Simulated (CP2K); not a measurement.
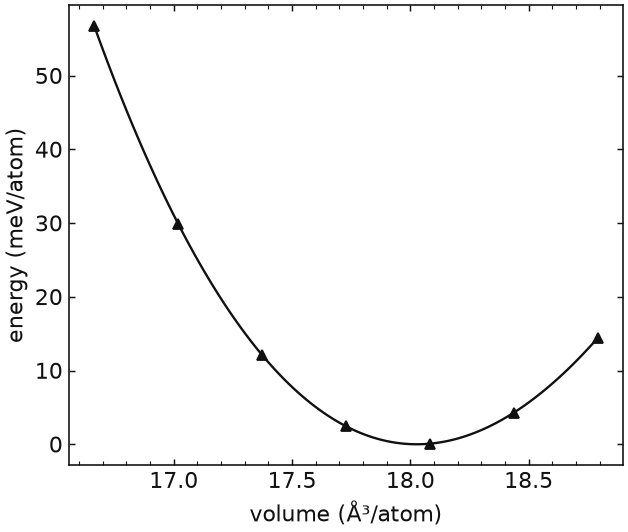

The figure shows the energy against volume.

Computed with CP2K 2026.2: DFT in Gaussian orbitals with a plane-wave density, no spin polarisation; energies at scaled volumes of the given cell, shape and fractions fixed, counted from the fit's minimum, third-order Birch-Murnaghan fit. Level: PBEsol.

> For which of these solids was it computed?
A. Tl, P6_3/mmc (No. 194)
B. MoS₂, R3m (No. 160)
C. LaBi, Fm-3m (No. 225)

B, MoS₂: energy from 0.08 meV/atom to 56.71 meV/atom, V0 18.03 Å³/atom, B0 153 GPa. The others give: LaBi, energy from 0.29 meV/atom to 48.87 meV/atom, V0 36.33 Å³/atom, B0 51.2 GPa; Tl, energy from 0.17 meV/atom to 19.85 meV/atom, V0 28.93 Å³/atom, B0 36.5 GPa.

For LaBi, limits of the calculation: spin-orbit coupling left out, heavy elements.

For MoS₂, limits of the calculation: shape and atomic fractions are frozen while scaling, which makes layered, chain and framework solids too stiff.

For Tl, limits of the calculation: spin-orbit coupling left out, heavy elements; shape and atomic fractions are frozen while scaling, which makes layered, chain and framework solids too stiff.

Cost: 3 timed runs behind this (PBEsol equation of state; inputs of 2 to 3 atoms) took 7.6 to 9.8 min of wall time each, on one thread of Arm Neoverse V2. The hosts were shared, so the times are rough.
